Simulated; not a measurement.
**Si: a test of stability by relaxation**

Aim: for Si, relax the cell, disturb the structure and relax it again and break the symmetry and see whether a relaxation comes back.

Program: an electronic-structure code. Level of theory: DFT PBE, scalar-relativistic, plane waves, PAW. These are calculated values, not measurements.

## Step 1: The starting structure

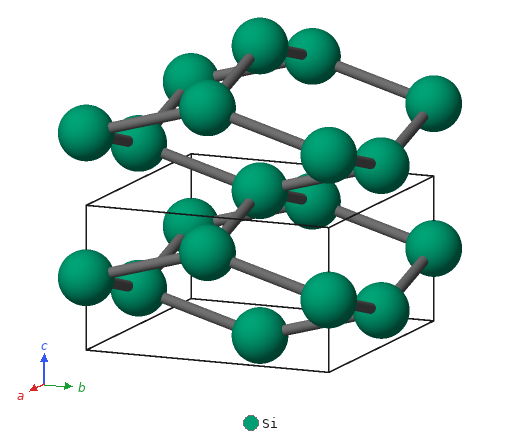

The starting structure, seen slightly off an axis (silicon teal). 1×1×2 cells are drawn. Atoms on the faces are drawn again on the opposite ones. The cell drawn here is the conventional one.

Structure file:

```cif
data_structure
_symmetry_space_group_name_H-M 'P 1'
_symmetry_Int_Tables_number 1
_cell_length_a 3.6075
_cell_length_b 3.6075
_cell_length_c 3.6075
_cell_angle_alpha 97.803
_cell_angle_beta 97.803
_cell_angle_gamma 136.757
_cell_volume 29.90
loop_
_atom_site_label
_atom_site_type_symbol
_atom_site_fract_x
_atom_site_fract_y
_atom_site_fract_z
_atom_site_occupancy
Si1 Si 0.25000 0.75000 0.50000 1
Si2 Si 0.50000 0.50000 0.00000 1
```

Source of the structure: the Materials Project (structure only).

## Step 2: Probe: one point at the start

input.yaml

```yaml
crystal:
  lattice:
    - [-2.3713723045, 2.3713723045, 1.3292653899]
    - [2.3713723045, -2.3713723045, 1.3292653899]
    - [2.3713723045, 2.3713723045, -1.3292653899]
  atoms:
    - { symbol: Si, position: [0.25, 0.75, 0.5] }
    - { symbol: Si, position: [0.5, 0.5, 0.0] }
basis:
  ecutwfc: 420
kpoints:
  mp_grid: { grid: [8, 8, 8] }
hamiltonian:
  xc: pbe
scf:
  occupations: { method: gaussian, width: 0.1 }
output:
  forces: true
  stress: true
  eigenvalues: true
```

Command:

```
$ dft run input.yaml --threads 2 --pin off --max-ram 5120MiB --backend cpu --events-out ev --progress --plain --runs-dir out
```

Standard output, shortened:

```text
Warning: RAYON_NUM_THREADS=2 ignored (pool sized by the plan → 2); use --threads N
[...]
Pseudopotentials: kind: paw
Pseudopotential: Si, paw, valence charge 4, recommended cutoff 420 eV (normal), Si.paw
Functional definition: PBE
[...]
Crystal: 2 atoms, lattice volume = 29.900 Å³
Basis set: ecut = 420 eV, 581 PW (Γ), exchange–correlation on 50×50×50 points (8 copies of the dense FFT grid, shifted against one another)
Bands: 8, of which v1, the nominal top of the filled ones, is band 4 counted from 1 (3 counted from 0)
Symmetry: 16 space group operations
Space group: I41/amd (ITA 141), of the structure as read, at distance tolerance 3.1e-5 Å
k-points: 59 of 512
[...]
SCF converged after 6 iterations
Free energy (F): -1271.028071 eV
[...]
E sigma→0 (E₀):  -1271.024869 eV
Entropy (-TS):   -0.006404 eV (-3.202 meV/atom)
Fermi energy:    9.984318 eV
[...]
--- Forces (eV/Å), atoms counted from 1 ---
  atom   1  Si    -0.00000000     0.00000000     0.00000000
  atom   2  Si    -0.00000000     0.00000000     0.00000000
[...]
--- Stress (GPa, compression-positive) ---
        3.220840       0.000000      -0.000000
        0.000000       3.220840       0.000000
       -0.000000       0.000000       3.883827
  P = ⅓ Tr σ = 3.4418 GPa (34.418 kbar)
--- Band table (eV; the first three rows and the last of 59) ---
  k-point 0: bands = ["-3.9699", "7.4892", "7.4892", "8.1995", "11.4873", "17.4575", "19.0727", "19.0788"]
[...]
```

Wall time 2 s (2 threads of Intel Xeon at 2.60GHz (Ice Lake), shared host); peak memory 0.34 GiB.

The probe gives pressure 3.4 GPa, largest force 0.00 eV/Å, gap on this mesh none (metal). The gap decides the next run's mesh: 18×18×18 points.

## Step 3: Full relaxation

Edit input.yaml of step 2 so:

```diff
@@ -11,3 +11,3 @@
 kpoints:
-  mp_grid: { grid: [8, 8, 8] }
+  mp_grid: { grid: [18, 18, 18] }
 hamiltonian:
@@ -20 +20,10 @@
   eigenvalues: true
+  write_density: true
+  write_potential: true
+  elf: true
+  volumetric_format: npy
+relax:
+  adjacent_minimum: "off"
+  f_tol: 0.005
+  max_steps: 80
+  cell: { stress_tol: 0.05 }
```

Command:

```
$ dft run input.yaml --threads 2 --pin off --max-ram 5120MiB --backend cpu --events-out ev --progress --plain --runs-dir out
```

Standard output:

```text
Warning: RAYON_NUM_THREADS=2 ignored (pool sized by the plan → 2); use --threads N
Engine: dft, x86_64-unknown-linux-gnu
Pseudopotentials: kind: paw
Pseudopotential: Si, paw, valence charge 4, recommended cutoff 420 eV (normal), Si.paw
Functional definition: PBE
  parameter kappa = 0.804
  parameter beta = 0.06672455060314922
  exchange = pbe_x(kappa = kappa, mu = beta*pi^2/3)
  correlation = pbe_c(beta = beta)
Crystal: 2 atoms, lattice volume = 29.900 Å³
Basis set: ecut = 420 eV, 581 PW (Γ), exchange–correlation on 50×50×50 points (8 copies of the dense FFT grid, shifted against one another)
Bands: 8, of which v1, the nominal top of the filled ones, is band 4 counted from 1 (3 counted from 0)
Symmetry: 16 space group operations
Space group: I41/amd (ITA 141), of the structure as read, at distance tolerance 3.1e-5 Å
k-points: 480 of 5832
Non-local potential: Si, projectors of the file, l = 0: 2, l = 1: 2, l = 2: 2
PAW form: soft (Blöchl's): semilocal exchange-correlation on the pseudo side does not see the compensation charge
PAW one-centre angular grid: Si, 110 points (default); XC on 64 Gauss nodes
Initial density: superposition of atomic densities (neutral atoms: chi_scale 0, normalization atom), corrected by the library's trained network
Initial wavefunctions: pseudopotential atomic-orbital guess
Functional: x = pbe(κ = 0.804, μ = 0.2195149727645171), c = pbe(β = 0.06672455060314922)
SCF iter   1: F=—  HF=-1271.033724 eV  |F-HF|=—  |Δ(HF+E_count)|=         —  Δρ=1.56e-3  dr2=2.64e-4  ethr=1.77e-3  ⟨swp⟩=5.1  Hψ=30845  notcnv=0
preconditioner: auto → none  [metal: Δε(μ)=0.006 eV  Ē_g=10.226 eV  σ=0.100 eV  W_gap=0.03  n_scr=4 (ndim 8)  ℏωp=19.2 eV  f_vac=0.000  D(μ)=0.74/eV (n_scr^D=4)  sad-step TF]
SCF iter   2: F=—  HF=-1271.033905 eV  |F-HF|=—  |Δ(HF+E_count)|=   1.81e-4  Δρ=9.08e-4  dr2=8.79e-5  ethr=3.30e-6  ⟨swp⟩=2.2  Hψ=8741  notcnv=0
SCF iter   3: F=—  HF=-1271.034002 eV  |F-HF|=—  |Δ(HF+E_count)|=   9.66e-5  Δρ=7.02e-5  dr2=1.16e-6  ethr=1.10e-6  ⟨swp⟩=2.0  Hψ=5680  notcnv=0
iter 4 did not close the SCF: its close was put off for the readings that it lacked (scf_convergence_deferred on its scf_iter line)
SCF iter   4: F=-1271.034002 eV  HF=-1271.034002 eV  |F-HF|=2.46e-8  |Δ(HF+E_count)|=   8.02e-8  Δρ=1.91e-5  dr2=6.65e-8  ethr=1.45e-8  ⟨swp⟩=1.4  Hψ=4452  notcnv=0
iter 5 did not close the SCF: its close was put off for the readings that it lacked (scf_convergence_deferred on its scf_iter line)
SCF iter   5: F=-1271.034002 eV  HF=-1271.034002 eV  |F-HF|=1.89e-11  |Δ(HF+E_count)|=   3.07e-8  Δρ=1.00e-6  dr2=1.85e-10  ethr=8.31e-10  ⟨swp⟩=2.0  Hψ=5663  notcnv=0
SCF iter   6: F=-1271.034002 eV  HF=-1271.034002 eV  |F-HF|=3.18e-12  |Δ(HF+E_count)|=  1.71e-11  Δρ=1.83e-7  dr2=8.10e-12  ethr=2.32e-12  ⟨swp⟩=4.0  Hψ=16986  notcnv=0
SCF 1 converged in 6 iterations: F = -1271.034002 eV  dr2 = 8.10e-12
relax step   1: F+E_penalty+E_count = -1271.03400172 eV  Δ(F+E_penalty+E_count) = +0.000e0 eV  max|allowed force component| = 1.388e-17 eV/Å  Δτ_max = 0.0000 Å  P = +3.309 GPa  Ω = 29.900 Å³  (6 SCF iters, accepted)
Crystal: 2 atoms, lattice volume = 30.555 Å³
Initial density: handed on by an earlier stage of this run
Initial wavefunctions: those handed on with the density
iter 1 solved again at ethr=3.17e-6 eV; its pass at ethr=3.10e-3 eV (dr2=2.54e-4 eV) is discarded
SCF iter   1: F=—  HF=-1271.043248 eV  |F-HF|=—  |Δ(HF+E_count)|=         —  Δρ=1.06e-3  dr2=2.75e-4  ethr=3.17e-6  ⟨swp⟩=2.5  Hψ=33166  notcnv=0
preconditioner: auto → none  [metal: Δε(μ)=0.007 eV  Ē_g=10.082 eV  σ=0.100 eV  W_gap=0.04  n_scr=4 (ndim 8)  ℏωp=19.0 eV  f_vac=0.000  D(μ)=0.78/eV (n_scr^D=4)]
SCF iter   2: F=—  HF=-1271.043156 eV  |F-HF|=—  |Δ(HF+E_count)|=   9.19e-5  Δρ=4.64e-4  dr2=4.75e-5  ethr=3.17e-6  ⟨swp⟩=1.0  Hψ=3840  notcnv=0
SCF iter   3: F=—  HF=-1271.043139 eV  |F-HF|=—  |Δ(HF+E_count)|=   1.74e-5  Δρ=3.70e-5  dr2=2.54e-7  ethr=5.93e-7  ⟨swp⟩=1.3  Hψ=4218  notcnv=0
SCF iter   4: F=-1271.043139 eV  HF=-1271.043139 eV  |F-HF|=2.84e-10  |Δ(HF+E_count)|=   3.84e-8  Δρ=2.33e-6  dr2=5.75e-10  ethr=2.50e-9  ⟨swp⟩=8.5  Hψ=24913  notcnv=0
SCF 2 converged in 4 iterations: F = -1271.043139 eV  dr2 = 5.75e-10
relax step   2: F+E_penalty+E_count = -1271.04313865 eV  Δ(F+E_penalty+E_count) = -9.137e-3 eV  max|allowed force component| = 6.939e-18 eV/Å  Δτ_max = 0.0000 Å  P = +0.713 GPa  Ω = 30.555 Å³  energy of the carried Pulay correction = -9.470e-5 eV  (4 SCF iters, dr2 threshold 2.00e-7 eV, accepted)
Crystal: 2 atoms, lattice volume = 30.750 Å³
Basis set: ecut = 420 eV, 601 PW (Γ), exchange–correlation on 50×50×50 points (8 copies of the dense FFT grid, shifted against one another)
iter 1 solved again at ethr=2.46e-6 eV; its pass at ethr=3.10e-3 eV (dr2=1.97e-4 eV) is discarded
SCF iter   1: F=—  HF=-1271.044850 eV  |F-HF|=—  |Δ(HF+E_count)|=         —  Δρ=8.57e-4  dr2=2.26e-4  ethr=2.46e-6  ⟨swp⟩=2.6  Hψ=32344  notcnv=0
preconditioner: auto → none  [metal: Δε(μ)=0.008 eV  Ē_g=10.043 eV  σ=0.100 eV  W_gap=0.04  n_scr=4 (ndim 8)  ℏωp=18.9 eV  f_vac=0.000  D(μ)=0.82/eV (n_scr^D=4)]
SCF iter   2: F=—  HF=-1271.044777 eV  |F-HF|=—  |Δ(HF+E_count)|=   7.31e-5  Δρ=3.21e-4  dr2=2.87e-5  ethr=2.46e-6  ⟨swp⟩=1.0  Hψ=3884  notcnv=0
SCF iter   3: F=-1271.044768 eV  HF=-1271.044768 eV  |F-HF|=6.76e-9  |Δ(HF+E_count)|=   9.75e-6  Δρ=2.86e-5  dr2=1.34e-7  ethr=2.50e-9  ⟨swp⟩=7.6  Hψ=27620  notcnv=0
SCF 3 converged in 3 iterations: F = -1271.044768 eV  dr2 = 1.34e-7
relax step   3: F+E_penalty+E_count = -1271.04476765 eV  Δ(F+E_penalty+E_count) = -1.629e-3 eV  max|allowed force component| = 1.735e-17 eV/Å  Δτ_max = 0.0000 Å  P = -0.068 GPa  Ω = 30.750 Å³  energy of the carried Pulay correction = -1.185e-4 eV  (3 SCF iters, dr2 threshold 2.00e-7 eV, accepted)
Crystal: 2 atoms, lattice volume = 30.709 Å³
iter 1 solved again at ethr=1.96e-6 eV; its pass at ethr=3.10e-3 eV (dr2=1.57e-4 eV) is discarded
SCF iter   1: F=—  HF=-1271.045294 eV  |F-HF|=—  |Δ(HF+E_count)|=         —  Δρ=7.48e-4  dr2=1.84e-4  ethr=1.96e-6  ⟨swp⟩=2.6  Hψ=32398  notcnv=0
preconditioner: auto → none  [metal: Δε(μ)=0.012 eV  Ē_g=10.055 eV  σ=0.100 eV  W_gap=0.07  n_scr=4 (ndim 8)  ℏωp=19.0 eV  f_vac=0.000  D(μ)=0.81/eV (n_scr^D=4)]
SCF iter   2: F=—  HF=-1271.045234 eV  |F-HF|=—  |Δ(HF+E_count)|=   5.94e-5  Δρ=2.65e-4  dr2=2.16e-5  ethr=1.96e-6  ⟨swp⟩=1.0  Hψ=3902  notcnv=0
SCF iter   3: F=-1271.045227 eV  HF=-1271.045227 eV  |F-HF|=2.59e-8  |Δ(HF+E_count)|=   7.59e-6  Δρ=1.99e-5  dr2=4.59e-8  ethr=2.50e-9  ⟨swp⟩=7.1  Hψ=26091  notcnv=0
SCF 4 converged in 3 iterations: F = -1271.045227 eV  dr2 = 4.59e-8
relax step   4: F+E_penalty+E_count = -1271.04522660 eV  Δ(F+E_penalty+E_count) = -4.590e-4 eV  max|allowed force component| = 6.939e-18 eV/Å  Δτ_max = 0.0000 Å  P = -0.006 GPa  Ω = 30.709 Å³  energy of the carried Pulay correction = -1.077e-4 eV  (3 SCF iters, dr2 threshold 2.00e-7 eV, accepted)
Initial wavefunctions: pseudopotential atomic-orbital guess (no wavefunctions were taken with the density)
iter 1 solved again at ethr=1.43e-8 eV; its pass at ethr=3.10e-3 eV (dr2=1.14e-6 eV) is discarded
SCF iter   1: F=—  HF=-1271.045372 eV  |F-HF|=—  |Δ(HF+E_count)|=         —  Δρ=2.77e-5  dr2=5.54e-8  ethr=1.43e-8  ⟨swp⟩=3.1  Hψ=42744  notcnv=0
preconditioner: auto → none  [metal: Δε(μ)=0.017 eV  Ē_g=10.055 eV  σ=0.100 eV  W_gap=0.09  n_scr=4 (ndim 8)  ℏωp=19.0 eV  f_vac=0.000  D(μ)=0.80/eV (n_scr^D=4)]
SCF iter   2: F=—  HF=-1271.045372 eV  |F-HF|=—  |Δ(HF+E_count)|=   5.35e-7  Δρ=1.42e-5  dr2=1.45e-8  ethr=6.93e-10  ⟨swp⟩=1.0  Hψ=3846  notcnv=0
SCF iter   3: F=-1271.045372 eV  HF=-1271.045372 eV  |F-HF|=2.73e-12  |Δ(HF+E_count)|=   4.68e-8  Δρ=1.60e-7  dr2=2.14e-12  ethr=1.00e-12  ⟨swp⟩=4.3  Hψ=18320  notcnv=0
SCF 5 converged in 3 iterations: F = -1271.045372 eV  dr2 = 2.14e-12
relax step   5: F+E_penalty+E_count = -1271.04537243 eV  Δ(F+E_penalty+E_count) = -1.458e-4 eV  max|allowed force component| = 2.082e-17 eV/Å  Δτ_max = 0.0000 Å  P = +0.003 GPa  Ω = 30.709 Å³  stress off target by 3.54e-2 GPa  SCF on the basis re-selected at this cell (its energy is not comparable with the rows above)  (3 SCF iters)
basis re-selected at this cell: Δ(F+E_penalty+E_count) = -1.458e-4 eV, ΔP = +0.009 GPa vs the last step (what re-selecting the basis moved, of the pressure what is left beyond the Pulay correction that the steps carried, after the strain that the cell walked since its last selection, with what the two solves' SCF thresholds leave and, on support functions, any second-order correction that the steps lacked; it is no measure of the basis error at this ecutwfc). This SCF's stress stands 3.54e-2 GPa from its target on what of the cell is left free (relax.cell.stress_tol is 5.00e-2 GPa) and its largest allowed force component is 2.08e-17 eV/Å (relax.f_tol is 5.00e-3 eV/Å): within both
SCF converged after 3 iterations
Free energy (F): -1271.045372 eV
Harris-Foulkes:  -1271.045372 eV  (|F-HF|=2.73e-12)
Internal energy: -1271.041353 eV  (E = F + TS)
E sigma→0 (E₀):  -1271.043363 eV
Entropy (-TS):   -0.004019 eV (-2.009 meV/atom)
Fermi energy:    9.578586 eV
--- Per-component energies (eV) ---
  E_band       = 33.357740
  E_kinetic    = 81.582109
  E_local      = -4.795561  (includes V_loc(G=0)·N_el)
  E_nonlocal   = 50.972566
  E_hartree    = 2.427143
  E_xc         = -111.453822
  E_vxc        = -94.965645  (∫ρ·V_xc dr)
  E_paw        = -1024.829746  (= ΣΔE_a)
  E_vpaw       = -4.290029  (= ΣTr[D̂ρ^β])
  E_aug_tail   = 0.000014  (compensation charges beyond the density's cutoff)
  E_ewald      = -264.944057
  E_smearing   = -0.004019  (= −TS)
  E_closure    = -0.000000  (closes the sum)
  Σ components = -1271.045372   (vs F -1271.045372, Δ=0.00e0)
--- Forces (eV/Å), atoms counted from 1 ---
  atom   1  Si     0.00000000     0.00000000     0.00000000
  atom   2  Si     0.00000000     0.00000000     0.00000000
  max |Σ_I F_I| component: 4.16e-17 eV/Å
--- Stress (GPa, compression-positive) ---
       -0.013544       0.000000       0.000000
        0.000000      -0.013544       0.000000
        0.000000       0.000000       0.035370
  P = ⅓ Tr σ = 0.0028 GPa (0.028 kbar)
--- Band table (eV; the first three rows and the last of 480) ---
  k-point 0: bands = ["-4.0906", "7.0792", "7.0792", "7.4401", "11.1770", "17.1404", "18.3535", "18.3535"]
  k-point 1: bands = ["-4.0525", "6.2531", "7.1139", "8.1122", "11.4285", "16.5649", "18.0683", "18.8014"]
  k-point 2: bands = ["-3.9380", "5.2148", "7.2181", "8.7187", "12.1517", "15.6274", "17.4251", "18.7321"]
  k-point 479: bands = ["1.2804", "1.2804", "2.8625", "2.8625", "15.4850", "15.4850", "22.3160", "22.3160"]
--- Relaxed structure (4 steps of the walk, 4 accepted, 1 SCFs on fresh bases) ---
  F+E_penalty+E_count = -1271.04537243 eV   max|allowed force component| = 2.082e-17 eV/Å   (the final SCF, on the basis selected at the relaxed cell)
  cell:  # Å, volume = 30.7093 Å³
    - [-2.4092470368494117, 2.4092470368494117, 1.3226570658538945]
    - [2.4092470368494117, -2.4092470368494117, 1.3226570658538945]
    - [2.4092470368494117, 2.4092470368494117, -1.3226570658538945]
  atoms:
    - { symbol: Si, position: [0.24999999999999994, 0.7500000000000001, 0.5000000000000001] }
    - { symbol: Si, position: [0.5, 0.5, -4.91804369380094e-35] }
```

It took 17 s on 2 threads of Intel Xeon at 2.60GHz (Ice Lake), shared host; peak memory 0.49 GiB.

The steps of the relaxation:

```csv
step,E - E(step 1) (eV/cell),largest force component (eV/Å),pressure (GPa),volume (Å³)
1,0.0000,0.0000,3.31,29.90
2,-0.0091,0.0000,0.71,30.56
3,-0.0108,0.0000,-0.07,30.75
4,-0.0112,0.0000,-0.01,30.71
5,-0.0114,0.0000,0.00,30.71
```

Step 1 is the start. Step 5 repeats the geometry before it on a plane-wave basis chosen anew for that cell, so its energy need not be comparable with the rows above.

Lengths and angles in the start's conventional setting:

|  | before | after | change |
| --- | --- | --- | --- |
| a (Å) | 4.743 | 4.818 | +1.6 % |
| b (Å) | 4.743 | 4.818 | +1.6 % |
| c (Å) | 2.659 | 2.645 | -0.5 % |
| volume (Å³/atom) | 14.95 | 15.35 | +2.7 % |
| shortest distance (Å) | 2.463 | 2.498 | +1.4 % |
| space group (0.01 Å) | I4_1/amd | I4_1/amd | same |

The run keeps the 16 symmetry operations of the start, so it could not have lowered the symmetry.

The maps below are laid out on this run's own conventional cell (a, b, c = 4.818, 4.818, 2.645 Å).

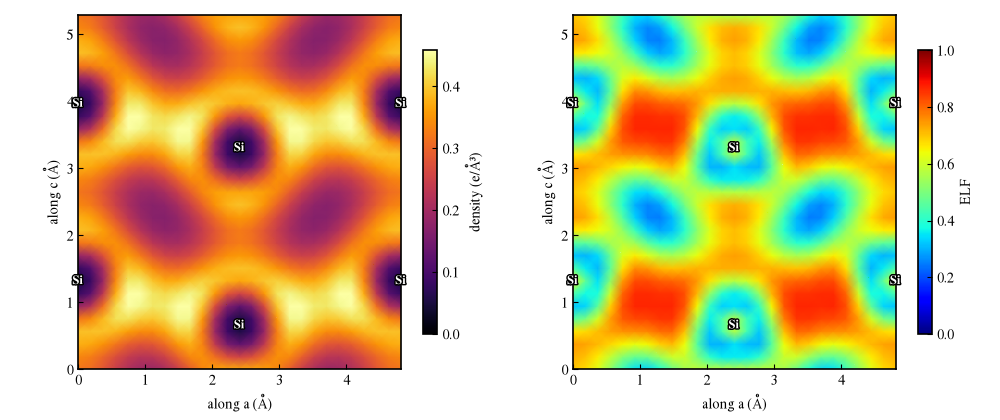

Density (left) and ELF (right) in a lattice plane of the grid's cell (edges 4.82 and 2.65 Å, at 0.000 of the third edge), which holds Si. Only atoms in the plane are labelled. Both are smooth fields of the valence electrons: close to the nuclei they are not physical.

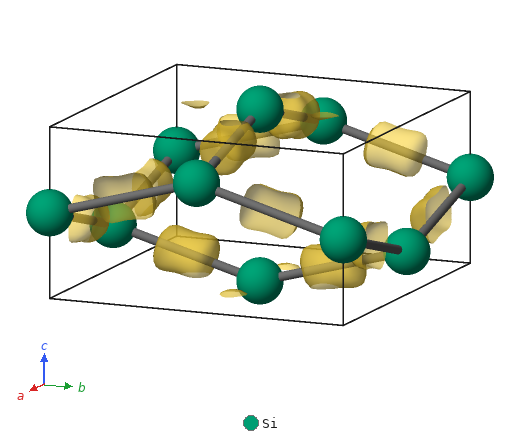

Surface of ELF = 0.81, drawn in one cell.

Outside the cores ELF peaks at 0.87 on the Si–Si line, 1.0 Å from Si.

## Step 4: Changed: pseudopotentials.kind paw, pseudopotentials.source jth

input.yaml

```yaml
crystal:
  lattice:
    - [-2.4092470368, 2.4092470368, 1.3226570659]
    - [2.4092470368, -2.4092470368, 1.3226570659]
    - [2.4092470368, 2.4092470368, -1.3226570659]
  atoms:
    - { symbol: Si, position: [0.25, 0.75, 0.5] }
    - { symbol: Si, position: [0.5, 0.5, 0.0] }
basis:
  ecutwfc: 420
kpoints:
  mp_grid: { grid: [18, 18, 18] }
hamiltonian:
  xc: pbe
  pseudopotentials: { kind: paw, source: jth }
scf:
  occupations: { method: gaussian, width: 0.1 }
output:
  forces: true
  eigenvalues: true
  stress: true
```

Command:

```
$ dft run input.yaml --threads 2 --pin off --max-ram 5120MiB --backend cpu --events-out ev --progress --plain --runs-dir out
```

Standard output, shortened:

```text
Warning: <dir> the checks of this Si dataset prove no rule for summing its radial tables, as where they were carried onto another mesh than they were made on, and Gregory's rule is taken, under which a leading mesh point left out moves its sums only by what lay on the interval it spanned. [...]
Warning: RAYON_NUM_THREADS=2 ignored (pool sized by the plan → 2); use --threads N
[...]
Pseudopotentials: kind: paw
Pseudopotential: Si, paw, valence charge 4, recommended cutoff 390 eV (normal), Si.paw
Functional definition: PBE
[...]
Crystal: 2 atoms, lattice volume = 30.709 Å³
[...]
Free energy (F): -1270.881236 eV
[...]
E sigma→0 (E₀):  -1270.879236 eV
Entropy (-TS):   -0.004001 eV (-2.000 meV/atom)
Fermi energy:    9.611891 eV
[...]
--- Forces (eV/Å), atoms counted from 1 ---
  atom   1  Si     0.00000000     0.00000000     0.00000000
  atom   2  Si     0.00000000     0.00000000     0.00000000
[...]
--- Stress (GPa, compression-positive) ---
       -0.087431      -0.000000       0.000000
       -0.000000      -0.087431       0.000000
       -0.000000      -0.000000       0.054050
  P = ⅓ Tr σ = -0.0403 GPa (-0.403 kbar)
--- Band table (eV; the first three rows and the last of 480) ---
  k-point 0: bands = ["-4.0705", "7.0974", "7.0974", "7.4666", "11.2580", "17.3053", "18.3724", "18.3724"]
[...]
```

Run time: 4.9 s. Hardware: 2 threads of Intel Xeon at 2.60GHz (Ice Lake), shared host; peak memory 0.46 GiB.

```tsv
run	ending	energy change	pressure (GPa)	gap (eV)	force (eV/Å)	cycles	time
step 3	converged	-	0.0	0.00	0.00	-	17 s
variant	converged	not comparable	0.0	0.00	0.00	6	4.9 s
```

A change of potentials puts the total energy on another scale; pressure, gap, moments and forces, where computed, barely move. The two sets of potentials agree on what can be compared.

(Continued in part 2 of 4.)
